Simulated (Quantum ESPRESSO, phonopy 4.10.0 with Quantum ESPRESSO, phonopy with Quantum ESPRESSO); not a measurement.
# GdAl (Pm-3m): linear response and finite displacements, part 3 of 3

Wanted: force constants of GdAl (Pm-3m) by two methods.

Quantum ESPRESSO 7.5; DFT PBEsol, scalar-relativistic, plane waves, PseudoDojo norm-conserving, 4f in core pseudopotentials.

So far. Step 7 (Interpolated phonon bands): All branches are real along the path. Step 8 (Density of states): At 300 K the heat capacity has reached 94 % of the Dulong-Petit value. The relaxed cell has a = 3.582 Å (conventional setting).

## Step 9: Zone-centre analysis

A rigid shift of the crystal must cost nothing, but grids and finite bases break this; the acoustic sum rule is imposed before the matrix is diagonalised again.

dynmat.in

```
 &input
    fildyn='x.dyn1',
    asr='simple',
    fileig='dynmat.eig',
 /
```

Launch:

```
$ dynmat.x -in dynmat.in > dynmat.out
```

Output:

```text
[banner, memory and clock lines left out]
Program DYNMAT v.7.5

     Reading Dynamical Matrix from file x.dyn1
     ...Force constants read
     ...epsilon and Z* not read (not found on file)
     A direction for q was not specified:TO-LO splitting will be absent

     Polarizability (A^3 units)
     multiply by 1.000000 for Clausius-Mossotti correction
         0.000000    0.000000    0.000000
         0.000000    0.000000    0.000000
         0.000000    0.000000    0.000000

     IR activities are in (D/A)^2/amu units

# mode   [cm-1]    [THz]      IR
    1     -0.00   -0.0000    0.0000
    2     -0.00   -0.0000    0.0000
    3      0.00    0.0000    0.0000
    4    222.80    6.6795    0.0000
    5    222.80    6.6795    0.0000
    6    222.80    6.6795    0.0000
```

Run time: 0.47 s. Hardware: 1 thread of Arm Neoverse V2, shared host.

Unit eigenvectors of the mass-weighted matrix after the sum rule; no LO-TO term. The modes at Γ (shares of kinetic energy by element, %):

```csv
mode,frequency (cm⁻¹),symmetry,Gd %,Al %
1,0.0,acoustic,85,15
2,0.0,acoustic,85,15
3,0.0,acoustic,85,15
4,222.8,T1u,15,85
5,222.8,T1u,15,85
6,222.8,T1u,15,85
```

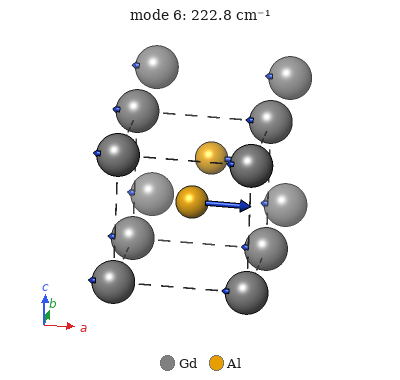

Displacement patterns of mode 6 at Γ; arrows are exaggerated. 1×2×1 cells are drawn. Some periodic images of atoms are drawn too.

The rule moves no optical mode by more than 0.1 cm⁻¹.

## Step 10: Sum rules set otherwise: a sum rule for molecules or wires on a crystal

This rule also removes rotations, which suits molecules and not a crystal; it is tried to see the harm.

dynmat.in

```
 &input
    fildyn='x.dyn1',
    asr='zero-dim',
    fileig='dynmat.eig',
 /
```

Launch:

```
$ dynmat.x -in dynmat.in > dynmat.out
```

Output:

```text
[banner, memory and clock lines left out]
Program DYNMAT v.7.5

     Reading Dynamical Matrix from file x.dyn1
     ...Force constants read
     ...epsilon and Z* not read (not found on file)
     Acoustic Sum Rule: || Z*(ASR) - Z*(orig)|| =    0.000000E+00
     Acoustic Sum Rule: ||dyn(ASR) - dyn(orig)||=    2.445575E-01
     A direction for q was not specified:TO-LO splitting will be absent

     Polarizability (A^3 units)
     multiply by 1.000000 for Clausius-Mossotti correction
         0.000000    0.000000    0.000000
         0.000000    0.000000    0.000000
         0.000000    0.000000    0.000000

     IR activities are in (D/A)^2/amu units

# mode   [cm-1]    [THz]      IR
    1     -0.00   -0.0000    0.0000
    2     -0.00   -0.0000    0.0000
    3      0.00    0.0000    0.0000
    4      0.00    0.0000    0.0000
    5      0.00    0.0000    0.0000
    6    222.72    6.6770    0.0000
```

It took 0.47 s on 1 thread.

The run ended normally, but on settings that are not sound.

The fault: a sum rule for molecules or wires on a crystal; 2 optical modes are projected out to zero frequency, as if they were rotations.

For a crystal the rule has to be 'simple' or 'crystal'.

Zone-centre frequencies as printed; negative means imaginary. Modes:

```csv
mode,frequency (cm⁻¹)
1,0
2,0
3,0
4,0
5,0
6,222.7
```

## Step 11: The dispersion under another sum rule (asr no)

The sum rule corrects the force constants themselves, so it can shift branches at any wavevector, low ones most.

matdyn.in

```
 &input
    asr='no',
    flfrc='x.fc',
    flfrq='x.freq',
    flvec='x.modes',
    q_in_band_form=.true.,
    q_in_cryst_coord=.true.,
 /
8
  0.0000000   0.0000000   0.0000000   8  ! GAMMA
  0.0000000   0.5000000   0.0000000   8  ! X
  0.5000000   0.5000000   0.0000000   8  ! M
  0.0000000   0.0000000   0.0000000   8  ! GAMMA
  0.5000000   0.5000000   0.5000000   8  ! R
  0.0000000   0.5000000   0.0000000   1  ! X
  0.5000000   0.5000000   0.5000000   8  ! R
  0.5000000   0.5000000   0.0000000   1  ! M
```

Launch:

```
$ matdyn.x -in matdyn.in > matdyn.out
```

Output:

```text
[banner, memory and clock lines left out]
Program MATDYN v.7.5

 mass for atomic type   1 not given; uses mass from file x.fc
 mass for atomic type   2 not given; uses mass from file x.fc
     Message from routine matdyn:
     Z* not found in file x.fc, TO-LO splitting at q=0 will be absent!
     Message from routine matdyn:
     Z* not found in file x.fc, TO-LO splitting at q=0 will be absent!

Note: The following floating-point exceptions are signalling: IEEE_UNDERFLOW_FLAG
```

Wall time 0.47 s (1 thread).

Read from the output:

| Property | Result |
| --- | --- |
| lowest frequency on the path | -4.297 cm⁻¹ |

Matdyn.x, sum rule no. Phonon branches along the path, in cm⁻¹:

```csv
point,branch 1,branch 2,branch 3,branch 4,branch 5,branch 6
Γ,-4,-4,-4,223,223,223
X,87,87,130,221,221,226
M,27,27,69,238,259,259
Γ,-4,-4,-4,223,223,223
R,126,126,126,257,257,257
X,87,87,130,221,221,226
jump to R,126,126,126,257,257,257
M,27,27,69,238,259,259
```

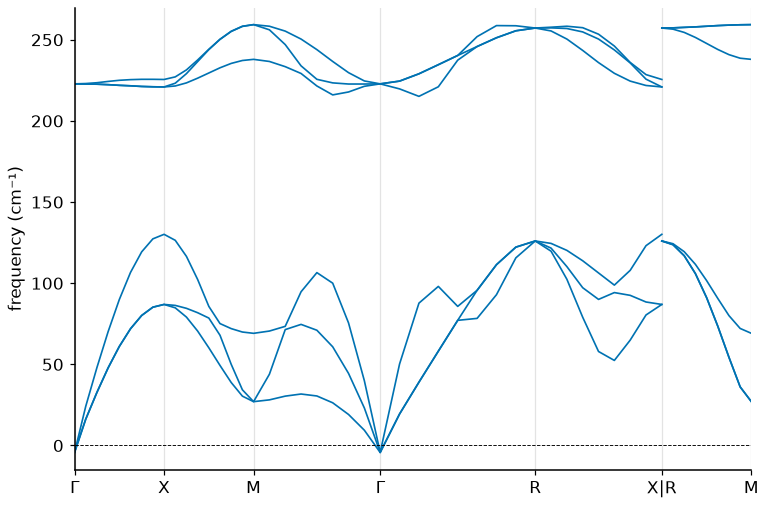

Phonon branches along the path.

At the labelled points the branches move by no more than 4.4 cm⁻¹.

## Step 12: Forces on displaced supercells

Forces on all atoms of a supercell with one atom moved give a row of the force constants; symmetry keeps the number of cells small.

phonopy's generate_displacements, with the cell and distance of the script printed below, gave the displaced supercells; each was written as a pw.x input.

disp-001.in

```
 &control
    calculation='scf',
    prefix='x',
    outdir='./tmp',
    pseudo_dir='./pseudo',
    tprnfor=.true.,
 /
 &system
    ibrav=0,
    nat=16,
    ntyp=2,
    ecutwfc=44.0,
    input_dft='pbesol',
    occupations='smearing',
    smearing='mv',
    degauss=0.02,
 /
 &electrons
    conv_thr=1.0d-10,
    mixing_beta=0.7,
    electron_maxstep=100,
 /
ATOMIC_SPECIES
 Gd    157.2500  Gd.upf
 Al     26.9815  Al.upf
CELL_PARAMETERS angstrom
     7.163459280    0.000000000    0.000000000
     0.000000000    7.163459280    0.000000000
     0.000000000    0.000000000    7.163459280
ATOMIC_POSITIONS crystal
 Gd     0.002791947   0.000000000   0.000000000
 Gd     0.500000000   0.000000000   0.000000000
 Gd     0.000000000   0.500000000   0.000000000
 Gd     0.500000000   0.500000000   0.000000000
 Gd     0.000000000   0.000000000   0.500000000
 Gd     0.500000000   0.000000000   0.500000000
 Gd     0.000000000   0.500000000   0.500000000
 Gd     0.500000000   0.500000000   0.500000000
 Al     0.250000000   0.250000000   0.250000000
 Al     0.750000000   0.250000000   0.250000000
 Al     0.250000000   0.750000000   0.250000000
 Al     0.750000000   0.750000000   0.250000000
 Al     0.250000000   0.250000000   0.750000000
 Al     0.750000000   0.250000000   0.750000000
 Al     0.250000000   0.750000000   0.750000000
 Al     0.750000000   0.750000000   0.750000000
K_POINTS automatic
 4 4 4 0 0 0
```

Launch:

```
$ OMP_NUM_THREADS=1 pw.x -in disp-001.in > disp-001.out
```

Output:

```text
[banners, grids, parts of the stress and lines that vanish by symmetry left out]
[banner, memory and clock lines left out]
Program PWSCF v.7.5

[...]
Exchange-correlation= PBESOL
                           (   1   4  10   8   0   0   0)
[...]
kinetic-energy cutoff     =      44.0000  Ry
     charge density cutoff     =     176.0000  Ry
     scf convergence threshold =      1.0E-10
[...]
Exchange-correlation= PBESOL
                           (   1   4  10   8   0   0   0)
[...]
8 Sym. Ops. (no inversion) found
[...]
number of k points=    18  Marzari-Vanderbilt smearing, width (Ry)=  0.0200
[...]
c_bands:  1 eigenvalues not converged
[...]
c_bands:  2 eigenvalues not converged
[...]
c_bands:  2 eigenvalues not converged
[...]
c_bands:  1 eigenvalues not converged
[...]
End of self-consistent calculation
[...]
the Fermi energy is    10.1262 ev
!    total energy              =    -701.81148765 Ry
[...]
convergence has been achieved in  15 iterations
[...]
atom    1 type  1   force =    -0.00528572    0.00000000    0.00000000
     atom    2 type  1   force =     0.00222526    0.00000000    0.00000000
     atom    3 type  1   force =    -0.00019541    0.00000000    0.00000000
     atom    4 type  1   force =    -0.00008239    0.00000000    0.00000000
     atom    5 type  1   force =    -0.00019541    0.00000000    0.00000000
     atom    6 type  1   force =    -0.00008239    0.00000000    0.00000000
     atom    7 type  1   force =     0.00023862    0.00000000    0.00000000
     atom    8 type  1   force =     0.00010779    0.00000000    0.00000000
     atom    9 type  2   force =     0.00041542    0.00067382    0.00067382
     atom   10 type  2   force =     0.00040199   -0.00065725   -0.00065725
     atom   11 type  2   force =     0.00041542   -0.00067382    0.00067382
     atom   12 type  2   force =     0.00040199    0.00065725   -0.00065725
     atom   13 type  2   force =     0.00041542    0.00067382   -0.00067382
     atom   14 type  2   force =     0.00040199   -0.00065725    0.00065725
     atom   15 type  2   force =     0.00041542   -0.00067382   -0.00067382
     atom   16 type  2   force =     0.00040199    0.00065725    0.00065725
     Total force =     0.006440     Total SCF correction =     0.000011

     XML data file, charge density, pseudopotentials, collected wavefunctions
```

Elapsed: 9.1 min, on 1 thread.

## Step 13: Forces on displaced supercells

disp-002.in, as its differences from disp-001.in of step 12:

```diff
@@ -30,3 +30,3 @@
 ATOMIC_POSITIONS crystal
- Gd     0.002791947   0.000000000   0.000000000
+ Gd     0.000000000   0.000000000   0.000000000
  Gd     0.500000000   0.000000000   0.000000000
@@ -38,3 +38,3 @@
  Gd     0.500000000   0.500000000   0.500000000
- Al     0.250000000   0.250000000   0.250000000
+ Al     0.252791947   0.250000000   0.250000000
  Al     0.750000000   0.250000000   0.250000000
```

Launch:

```
$ OMP_NUM_THREADS=1 pw.x -in disp-002.in > disp-002.out
```

Output:

```text
[banners, grids, parts of the stress and lines that vanish by symmetry left out]
[banner, memory and clock lines left out]
Program PWSCF v.7.5

[...]
Exchange-correlation= PBESOL
                           (   1   4  10   8   0   0   0)
[...]
kinetic-energy cutoff     =      44.0000  Ry
     charge density cutoff     =     176.0000  Ry
     scf convergence threshold =      1.0E-10
[...]
Exchange-correlation= PBESOL
                           (   1   4  10   8   0   0   0)
[...]
8 Sym. Ops. (no inversion) found ( 6 have fractional translation)
[...]
number of k points=    18  Marzari-Vanderbilt smearing, width (Ry)=  0.0200
[...]
c_bands:  1 eigenvalues not converged
[...]
c_bands:  1 eigenvalues not converged
[...]
c_bands:  1 eigenvalues not converged
[...]
atom    3 type  1   force =     0.00040366   -0.00065618    0.00065618
     atom    4 type  1   force =     0.00041373    0.00067485   -0.00067485
     atom    5 type  1   force =     0.00040366    0.00065618   -0.00065618
     atom    6 type  1   force =     0.00041373   -0.00067485    0.00067485
     atom    7 type  1   force =     0.00040366   -0.00065618   -0.00065618
     atom    8 type  1   force =     0.00041373    0.00067485    0.00067485
     atom    9 type  2   force =    -0.00400909    0.00000000    0.00000000
     atom   10 type  2   force =     0.00021741    0.00000000    0.00000000
     atom   11 type  2   force =     0.00028475    0.00000000    0.00000000
     atom   12 type  2   force =    -0.00001058    0.00000000    0.00000000
     atom   13 type  2   force =     0.00028475    0.00000000    0.00000000
     atom   14 type  2   force =    -0.00001058    0.00000000    0.00000000
     atom   15 type  2   force =    -0.00015812    0.00000000    0.00000000
     atom   16 type  2   force =     0.00013188    0.00000000    0.00000000
     Total force =     0.004975     Total SCF correction =     0.000028

     XML data file, charge density, pseudopotentials, collected wavefunctions


[key lines of the parts left out:]
!    total energy              =    -701.81151180 Ry
the Fermi energy is    10.1262 ev
convergence has been achieved in  15 iterations
```

Wall time 9.2 min (1 thread).

## Step 14: From forces to phonons

Forces over shifts give the constants, and symmetry fills in the rest; only wavevectors that fit the supercell are exact.

This step: DFT PBEsol, scalar-relativistic, plane waves, PseudoDojo norm-conserving, 4f in core pseudopotentials (phonopy 4.10.0 with Quantum ESPRESSO 7.5).

phonons.py

```python
import numpy as np
from ase.io import read
from phonopy import Phonopy
from phonopy.structure.atoms import PhonopyAtoms

cell = PhonopyAtoms(symbols=['Gd', 'Al'],
                    cell=[[3.58172964, 0.0, 0.0], [0.0, 3.58172964, 0.0], [0.0, 0.0, 3.58172964]],
                    scaled_positions=[[0.0, 0.0, 0.0], [0.5, 0.5, 0.5]])
ph = Phonopy(cell, supercell_matrix=np.diag([2, 2, 2]), primitive_matrix=np.eye(3))
ph.generate_displacements(distance=0.02)
n = len(ph.supercells_with_displacements)
print('displaced supercells:', n, 'of', len(ph.supercell), 'atoms')
forces = np.array([read(f'disp-{i + 1:03d}.out', format='espresso-out').get_forces() for i in range(n)])
ph.forces = forces - forces.mean(axis=1, keepdims=True)
ph.produce_force_constants()
ph.symmetrize_force_constants()
ph.run_mesh([2, 2, 2], is_gamma_center=True)
m = ph.get_mesh_dict()
for q, w, f in zip(m['qpoints'], m['weights'], m['frequencies']):
    print('q', np.round(q, 4), 'weight', w, 'THz', np.round(f, 3))
ph.run_mesh([15, 15, 15], is_gamma_center=True)
ph.run_thermal_properties(temperatures=[100, 300, 600, 900], cutoff_frequency=0.05)
for t, F, S, C in zip(*ph.thermal_properties.thermal_properties):
    print(f'T {t:.0f} K  F {F:.3f} kJ/mol  S {S:.3f} J/K/mol  Cv {C:.3f} J/K/mol')
```

Launch:

```
$ python phonons.py
```

Output:

```text
<dir> DeprecationWarning: get_mesh_dict() is deprecated. Use the mesh property to access the Mesh result object; its qpoints, weights, frequencies, eigenvectors, and group_velocities attributes replace the dict keys.
  m = ph.get_mesh_dict()
displaced supercells: 2 of 16 atoms
q [0. 0. 0.] weight 1 THz [-0.    -0.    -0.     6.679  6.679  6.679]
q [-0.5  0.   0. ] weight 3 THz [2.609 2.609 3.898 6.622 6.622 6.761]
q [-0.5 -0.5  0. ] weight 3 THz [0.817 0.817 2.077 7.13  7.774 7.774]
q [-0.5 -0.5 -0.5] weight 1 THz [3.781 3.781 3.781 7.712 7.712 7.712]
T 100 K  F 4.485 kJ/mol  S 28.541 J/K/mol  Cv 32.490 J/K/mol
T 300 K  F -6.327 kJ/mol  S 73.956 J/K/mol  Cv 47.009 J/K/mol
T 600 K  F -34.076 kJ/mol  S 107.430 J/K/mol  Cv 49.130 J/K/mol
T 900 K  F -69.505 kJ/mol  S 127.445 J/K/mol  Cv 49.543 J/K/mol
```

Numbers from this step:

* Debye temperature (second moment): 332 K
* lowest frequency on the path: 0 cm⁻¹
* lowest mode on the q mesh (acoustic ones at the zone centre apart): 27.26 cm⁻¹
* zero-point energy per atom: 29.44 meV
* heat capacity at 300 K: 23.51 J/(mol atoms K)
* vibrational entropy at 300 K: 36.99 J/(mol atoms K)

No LO-TO term; unit eigenvectors of the mass-weighted matrix. The modes at Γ (shares of kinetic energy by element, %):

```csv
mode,frequency (cm⁻¹),symmetry,Gd %,Al %
1,0.0,T1u,85,15
2,0.0,T1u,85,15
3,0.0,T1u,85,15
4,222.8,T1u,15,85
5,222.8,T1u,15,85
6,222.8,T1u,15,85
```

Frequencies (cm⁻¹) at each irreducible wavevector; negative means imaginary. Frequencies by wavevector:

```csv
q (fractions),star,mode 1,mode 2,mode 3,mode 4,mode 5,mode 6
0 0 0,1,0,0,0,222.8,222.8,222.8
-0.5 0 0,3,87.03,87.03,130,220.9,220.9,225.5
-0.5 -0.5 0,3,27.26,27.26,69.27,237.8,259.3,259.3
-0.5 -0.5 -0.5,1,126.1,126.1,126.1,257.2,257.2,257.2
```

Phonopy, no LO-TO term. Phonon branches along the path, in cm⁻¹:

```csv
point,branch 1,branch 2,branch 3,branch 4,branch 5,branch 6
Γ,0,0,0,223,223,223
X,87,87,130,221,221,226
M,27,27,69,238,259,259
Γ,0,0,0,223,223,223
R,126,126,126,257,257,257
X,87,87,130,221,221,226
jump to R,126,126,126,257,257,257
M,27,27,69,238,259,259
```

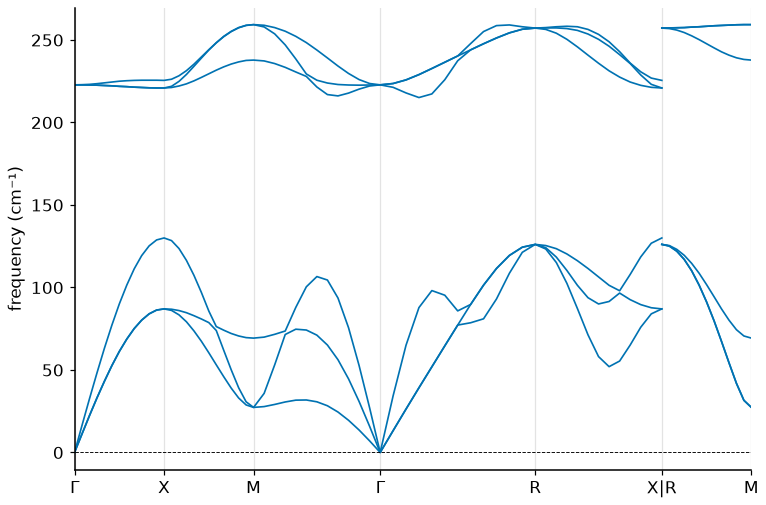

Phonon branches along the path.

The phonon density of states has structure finer than the step of the table below, so its rows give means over 20 cm⁻¹, whole bins alone (the curve runs from -10 to 277 cm⁻¹). Peaks (cm⁻¹: height): Al 224.7: 0.0756, 255.3: 0.0670; Gd 53.2: 0.0357, 76.6: 0.0496, 100.1: 0.0457, 255.3: 0.012.

Phonopy on the run's constants, 15x15x15 mesh, Gaussian sigma 2.1 cm-1. The phonon density of states by wavenumber; means over each step; values in 1/cm⁻¹/cell:

```csv
wavenumber (cm⁻¹),Al,Gd
0,1.5e-5,8.6e-5
20,4.3e-4,0.00221
40,0.00312,0.0145
60,0.00437,0.0283
80,0.00345,0.0427
100,0.00244,0.0378
120,3.6e-4,0.0101
140,2.0e-7,4.5e-5
160,0,0
180,0,0
200,8.0e-6,0
220,0.0420,0.00200
240,0.0633,0.00679
260,0.0307,0.00543
```

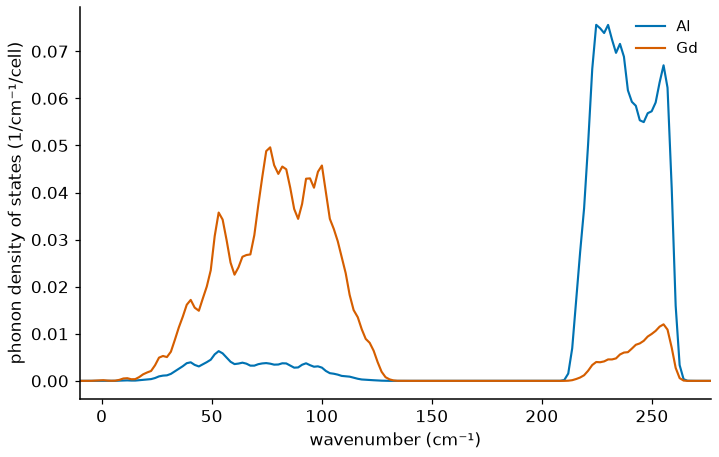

Phonon density of states, plotted against wavenumber.

Harmonic thermodynamic functions per atom, summed over the density of states scaled to three modes an atom; melting is ignored. Thermodynamic functions:

```csv
T (K),F_vib (meV/atom),S (J/mol-atom/K),C_V (J/mol-atom/K)
0,29.44,0,0
50,28.44,5.634,8.94
100,23.25,14.28,16.24
200,1,27.74,21.93
300,-32.81,36.99,23.51
400,-74.85,43.85,24.11
500,-123.2,49.26,24.41
600,-176.6,53.73,24.57
700,-234.3,57.52,24.67
800,-295.7,60.82,24.73
900,-360.3,63.74,24.78
1000,-427.7,66.35,24.81
```

The path and the densities of states were interpolated afterwards from the same force constants.

## Step 15: Side by side: QE ph.x and QE displaced cells

Numbers from this step:

- root-mean-square difference: 0.1 cm⁻¹
- largest difference: 0.25 cm⁻¹
- root-mean-square difference on the path: 0.1 cm⁻¹
- largest difference on the path: 0.3 cm⁻¹

The 12 of 21 modes that differ most. Frequencies side by side:

```csv
q (reciprocal lattice),mode,QE ph.x (cm⁻¹),QE displaced cells (cm⁻¹)
0 0 -0.5,1,86.9,87.03
0 0 -0.5,2,86.9,87.03
0 0 -0.5,3,130.1,130
0 0 -0.5,6,225.5,225.5
0 -0.5 -0.5,1,27.01,27.26
0 -0.5 -0.5,2,27.01,27.26
0 -0.5 -0.5,3,69.13,69.27
0 -0.5 -0.5,5,259.3,259.3
0 -0.5 -0.5,6,259.3,259.3
-0.5 -0.5 -0.5,1,126,126.1
-0.5 -0.5 -0.5,2,126,126.1
-0.5 -0.5 -0.5,3,126,126.1
```

The two runs side by side. Further quantities:

```csv
quantity,QE ph.x,QE displaced cells
"CPU time (s, shared host)",710,1100
```

The interpolated bands of the two lie on top of each other.

At the solved wavevectors the largest difference (acoustic modes at Γ apart) is 0.10 % of the highest mode.

## Step 16: Summary of results

| Quantity | Value |
| --- | --- |
| space group after relaxation | Pm-3m |
| volume per atom | 23.0 Å³ |
| highest optical zone-centre mode (no LO-TO term) | 222.8 cm⁻¹ |
| q mesh | 2×2×2 |
| lowest mode on the q mesh (acoustic ones at the zone centre apart) | 27.0 cm⁻¹ |
| zero-point energy per atom | 29.3 meV |
| heat capacity at 300 K | 23.5 J/(mol atoms K) |
| vibrational entropy at 300 K | 37.1 J/(mol atoms K) |
| imaginary modes on the q mesh | none |

What this shows: QE ph.x and QE displaced cells agree to 0.25 cm⁻¹ (0.10 % of the highest mode compared) on all solved modes but the acoustic ones at Γ, without the LO-TO term. GdAl (Pm-3m) is dynamically stable on the 2×2×2 mesh; its spectrum reaches 259 cm⁻¹. At the PBEsol level the optical modes of GdAl (Pm-3m) at the zone centre lie at 223 cm⁻¹. These are harmonic frequencies at zero temperature: anharmonic shifts and linewidths and thermal expansion are left out. Spin-orbit coupling is left out, which can matter for the heavy elements here. In a metal the frequencies hang on the k mesh and the smearing, most of all near Kohn anomalies. The 4f electrons are frozen in the core as for a trivalent ion, in files made for PBE, so their moments and any magnetic order are left out. The relaxation ran at 44 Ry, under the 52 Ry recommended for these files; the stress of so short a basis can leave the cell about one per cent too small. The q mesh stands for a supercell only 7.2 Å across, so branches between the solved wavevectors are rough. The structure comes from a database and need not be the phase that is stable at ambient conditions.

[Host names and launcher messages were left out of these logs when they were recorded.]

[Logs are printed without paths, hosts, clocks, repeated set-up lines and the standing remarks that a program may print on its own settings, such as how far it seeks lower states.]

[Hosts, paths, dates, database ids (printed as entryN), source tags and the programs' standing remarks are cut or masked in the printed files.]
